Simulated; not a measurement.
# Run report: GaN, single-point calculation

GaN (Cmc2₁, 4 atoms in the cell), computed with DFT PBEsol, scalar-relativistic, plane waves, PAW, no spin polarisation.

The structure derives from an entry of the Crystallography Open Database. It belongs to a series of runs on one base structure; here: band edges of the strained film's bulk. Figures and captions count atoms from 1; the log counts them from 0 in places.

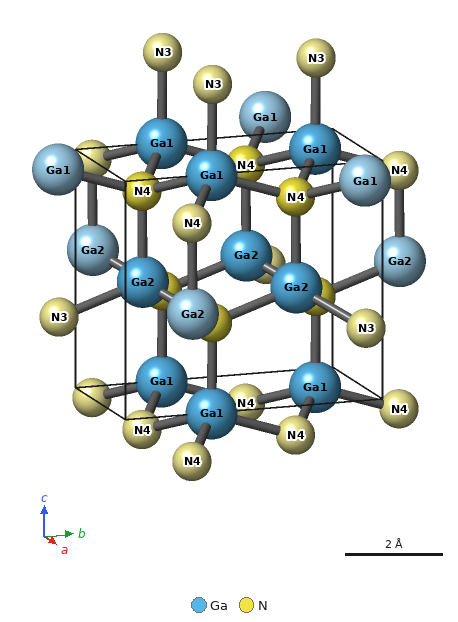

*The structure as given in the input (ball-and-stick view of the cell 2 times as large as that of the calculation, set on its symmetry axes, seen slightly off an axis; neighbours outside the cell are drawn fainter; atoms are numbered from 1 in the order of the input). An atom can appear more than once, as a periodic image.*

Input:
```yaml
crystal:
  lattice:
    - [3.0758056091, 0.0, 0.0]
    - [0.0, 5.0477112708, 0.0]
    - [1.5379028045, 0.0, 2.8136257065]
  atoms:
    - { symbol: Ga, position: [0.3351301366, 0.0027278309, 0.3297397267] }
    - { symbol: Ga, position: [0.6648698634, 0.5027278309, 0.6702602733] }
    - { symbol: "N", position: [0.3387153005, 0.6222721691, 0.3225693991] }
    - { symbol: "N", position: [0.6612846995, 0.1222721691, 0.6774306009] }
basis:
  ecutwfc: 420
kpoints:
  mp_grid: { grid: [9, 5, 9] }
  band_path: { path: [VBM, CBM], npoints: 2 }
hamiltonian:
  xc: pbesol
scf:
  occupations: { method: gaussian, width: 0.02 }
output:
  forces: true
  stress: true
  eigenvalues: true
```

Hardware: 4 threads of AMD EPYC (Zen 5), 16 GiB of memory available, shared host.

Command:
```bash
dft run input.yaml --threads 4 --pin off --max-ram 10240MiB --backend cpu --events-out ev --progress --plain --runs-dir out
```

What the program printed:
```
Engine: dft, x86_64-unknown-linux-gnu
Pseudopotentials: kind: paw
Pseudopotential: Ga, paw, valence charge 13, recommended cutoff 420 eV (normal), Ga.paw
Pseudopotential: N, paw, valence charge 5, recommended cutoff 420 eV (normal), N.paw
Functional definition: PBEsol
  exchange = pbesol_x
  correlation = pbesol_c
Crystal: 4 atoms, lattice volume = 43.684 Å³
Basis set: ecut = 420 eV, 833 PW (Γ), exchange–correlation on 48×72×48 points (8 copies of the dense FFT grid, shifted against one another)
Bands: 22, of which v1, the nominal top of the filled ones, is band 18 counted from 1 (17 counted from 0)
Symmetry: 4 space group operations
Space group: Cmc21 (ITA 36), of the structure as read, at distance tolerance 3.5e-5 Å
k-points: 75 of 405 (time reversal used)
Non-local potential: Ga, projectors of the file, l = 0: 2, l = 1: 2, l = 2: 3, l = 3: 1
Non-local potential: N, projectors of the file, l = 0: 2, l = 1: 2, l = 2: 1
PAW form: soft (Blöchl's): semilocal exchange-correlation on the pseudo side does not see the compensation charge
PAW frozen core: Ga, regenerated for the run's functional, and the local potential with it (the file was generated under x = pbe(κ = 0.804, μ = 0.2195149727645171), c = pbe(β = 0.06672455060314922))
PAW frozen core: N, regenerated for the run's functional, and the local potential with it (the file was generated under x = pbe(κ = 0.804, μ = 0.2195149727645171), c = pbe(β = 0.06672455060314922))
PAW one-centre angular grid: Ga, 590 points (default); XC on 64 Gauss nodes
PAW one-centre angular grid: N, 110 points (default); XC on 64 Gauss nodes
Initial density: superposition of atomic densities (neutral atoms: chi_scale 0, normalization atom), corrected by the library's trained network
Initial wavefunctions: pseudopotential atomic-orbital guess
Functional: x = pbesol(κ = 0.804, μ = 0.12345679012345678), c = pbesol(β = 0.046)
SCF iter   1: F=—  HF=-8245.611359 eV  |F-HF|=—  |Δ(HF+E_count)|=         —  Δρ=1.25e-2  dr2=6.51e-2  ethr=1.77e-3  ⟨swp⟩=5.4  Hψ=7005  notcnv=0
preconditioner: auto → Resta (q_TF=auto, 2.642 Å⁻¹)  ε∞=5.0  [insulator: Δε(μ)=1.910 eV  Ē_g=16.760 eV  σ=0.020 eV  W_gap=1.00  n_scr=22 (ndim 8)  ℏωp=33.7 eV  f_vac=0.007  D(μ)=0.00/eV (n_scr^D=0)  ε∞_Penn≈5.0]
SCF iter   2: F=—  HF=-8245.592596 eV  |F-HF|=—  |Δ(HF+E_count)|=   1.88e-2  Δρ=2.03e-3  dr2=1.81e-3  ethr=1.81e-4  ⟨swp⟩=2.1  Hψ=2834  notcnv=0
SCF iter   3: F=—  HF=-8245.592317 eV  |F-HF|=—  |Δ(HF+E_count)|=   2.79e-4  Δρ=8.74e-4  dr2=2.31e-4  ethr=5.03e-6  ⟨swp⟩=2.0  Hψ=2086  notcnv=0
SCF iter   4: F=—  HF=-8245.592323 eV  |F-HF|=—  |Δ(HF+E_count)|=   6.05e-6  Δρ=1.08e-4  dr2=6.06e-6  ethr=6.41e-7  ⟨swp⟩=2.0  Hψ=2998  notcnv=0
SCF iter   5: F=—  HF=-8245.592311 eV  |F-HF|=—  |Δ(HF+E_count)|=   1.27e-5  Δρ=9.85e-5  dr2=2.19e-6  ethr=1.68e-8  ⟨swp⟩=2.0  Hψ=2996  notcnv=0
SCF iter   6: F=—  HF=-8245.592310 eV  |F-HF|=—  |Δ(HF+E_count)|=   6.95e-7  Δρ=2.46e-5  dr2=1.45e-7  ethr=6.09e-9  ⟨swp⟩=2.0  Hψ=2971  notcnv=0
SCF iter   7: F=-8245.592310 eV  HF=-8245.592310 eV  |F-HF|=3.42e-9  |Δ(HF+E_count)|=   3.00e-8  Δρ=3.68e-6  dr2=5.52e-9  ethr=2.78e-10  ⟨swp⟩=4.0  Hψ=5966  notcnv=0
SCF 1 converged in 7 iterations: F = -8245.592310 eV  dr2 = 5.52e-9
  greatest PAW one-centre occupation: 0.995 electrons in one spin orbital (limit 2), on the Ga atom at site 0 (counted from 0), in its partial waves of l = 2
NSCF: frozen V_eff on 52 k-points
NSCF: frozen V_eff on 52 k-points
NSCF: frozen V_eff on 52 k-points
NSCF: frozen V_eff on 2 k-points
NSCF: frozen V_eff on 5 k-points
NSCF: frozen V_eff on 5 k-points
NSCF: frozen V_eff on 5 k-points
NSCF: frozen V_eff on 5 k-points
NSCF: frozen V_eff on 5 k-points
NSCF: frozen V_eff on 3 k-points
SCF converged after 7 iterations
Free energy (F): -8245.592310 eV
Harris-Foulkes:  -8245.592310 eV  (|F-HF|=3.42e-9)
Internal energy: -8245.592310 eV  (E = F + TS)
E sigma→0 (E₀):  -8245.592310 eV
Fermi energy:    11.396372 eV
--- Per-component energies (eV) ---
  E_band       = 6.906306
  E_kinetic    = 496.975189
  E_local      = -3833.257347  (includes V_loc(G=0)·N_el)
  E_nonlocal   = 951.411067
  E_hartree    = 1767.545944
  E_xc         = -256.701773
  E_vxc        = -269.445708  (∫ρ·V_xc dr)
  E_paw        = -4151.911337  (= ΣΔE_a)
  E_vpaw       = -873.868461  (= ΣTr[D̂ρ^β])
  E_aug_tail   = -0.000004  (compensation charges beyond the density's cutoff)
  E_ewald      = -3221.436202
  E_core_change = 1.782153  (= ΣΔE_core)
  E_smearing   = -0.000000  (= −TS)
  E_closure    = -0.000000  (closes the sum)
  Σ components = -8245.592310   (vs F -8245.592310, Δ=0.00e0)
--- Forces (eV/Å), atoms counted from 1 ---
  atom   1  Ga     0.00000000     0.00009398    -0.00002627
  atom   2  Ga    -0.00000000     0.00009398     0.00002627
  atom   3  N      0.00000000    -0.00009165    -0.00005671
  atom   4  N     -0.00000000    -0.00009165     0.00005671
  max |Σ_I F_I| component: 4.65e-6 eV/Å
--- Stress (GPa, compression-positive) ---
       12.466099       0.000000       0.000000
        0.000000      11.960237       0.000000
        0.000000       0.000000      -0.004162
  P = ⅓ Tr σ = 8.1407 GPa (81.407 kbar)
--- Band table (eV; the first three rows and the last of 75) ---
  k-point 0: bands = ["-6.1077", "-5.0360", "-3.2881", "-3.2774", "-3.2384", "-3.2091", "-3.1697", "-2.9828", "-2.9791", "-2.8687", "-2.8541", "-1.5030", "2.9169", "8.7778", "9.3366", "10.0408", "10.2884", "10.3958", "12.3970", "14.3980", "19.7012", "19.8836"]
  k-point 1: bands = ["-5.9843", "-5.0038", "-3.2765", "-3.2438", "-3.2221", "-3.1876", "-3.1463", "-2.9925", "-2.9797", "-2.8779", "-2.8654", "-1.4261", "3.0892", "7.8688", "9.0909", "9.0987", "10.1276", "10.3029", "13.2623", "15.2168", "18.9849", "19.6167"]
  k-point 2: bands = ["-5.6669", "-4.9339", "-3.2441", "-3.1890", "-3.1381", "-3.0962", "-3.0866", "-3.0157", "-2.9695", "-2.9177", "-2.8581", "-1.2305", "3.5614", "6.1537", "7.5271", "8.5518", "9.6344", "10.0399", "14.5467", "16.4980", "17.8750", "18.9479"]
  k-point 74: bands = ["-4.8757", "-4.8365", "-3.1744", "-3.1547", "-3.1340", "-3.0583", "-2.9891", "-2.9751", "-2.8976", "-2.8840", "-1.3663", "-1.1595", "3.7415", "4.0174", "5.9313", "6.6792", "8.3243", "8.8582", "15.9835", "16.5742", "17.9801", "18.4739"]
```

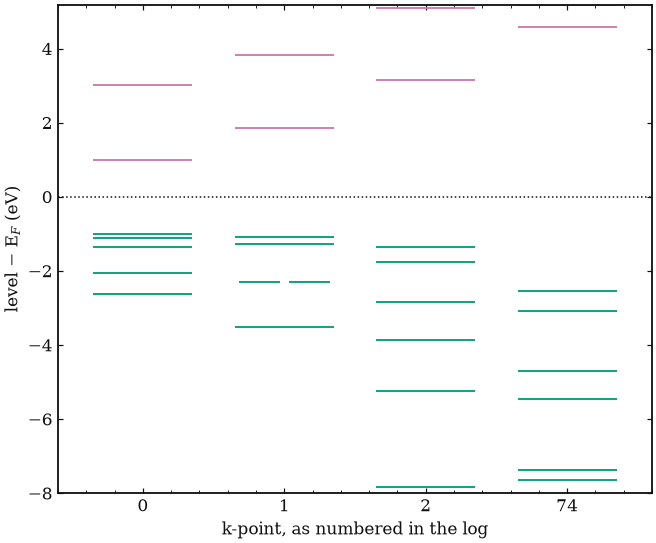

*Kohn–Sham levels near the Fermi level (dotted) at the few k-points that the log prints; levels within 0.02 eV of each other stand side by side.*

Among these points the highest filled and lowest empty levels are 2.00 eV apart, which is the gap on the mesh.

Results in brief:

| quantity | value |
| --- | --- |
| outcome | converged |
| space group (tolerance 0.01 Å) | Cmc2₁ (36) |
| electrons treated | 36 |
| free energy | −8245.5923 eV |
| Fermi energy | 11.396 eV |
| gap on the k-point mesh | 2.00 eV |
| gap on the band path | 2.00 eV |
| pressure | 8.14 GPa |
| largest force (length of the vector) | under 0.001 eV/Å |
| wall time | 1.3 s (CPU time 4.6 s) |
| peak memory | 0.42 GiB |
